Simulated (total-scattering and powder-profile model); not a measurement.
# Rb₂MgF₄: one structure, two pair distribution functions

Rb₂MgF₄ in the tetragonal space group I4/mmm; a = 4.045 Å and c = 13.772 Å (computed by DFT). Both functions were computed from this structure, cut at Q = 25 Å⁻¹.

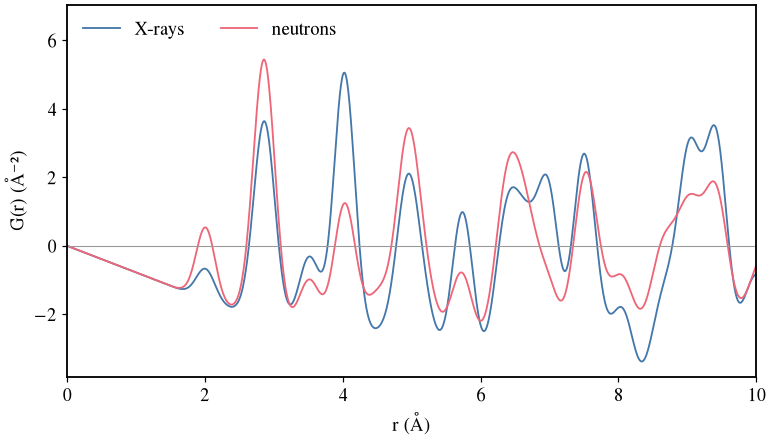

Every pair of atoms contributes at the same distance to both curves, but not with the same weight, since it counts by the product of what both atoms scatter. Rb–Rb pairs, nearest at 3.99 Å, have a weight of 4.51 with X-rays and 1.39 with neutrons (1 would be a pair of average scatterers). X-rays weigh atoms by their electrons (Rb 37, Mg 12 and F 9), neutrons by nuclear scattering lengths (Rb 7.1 fm, Mg 5.4 fm and F 5.7 fm). The structure is taken as given: this run doesn't tell whether it is the form that the compound takes at room conditions.
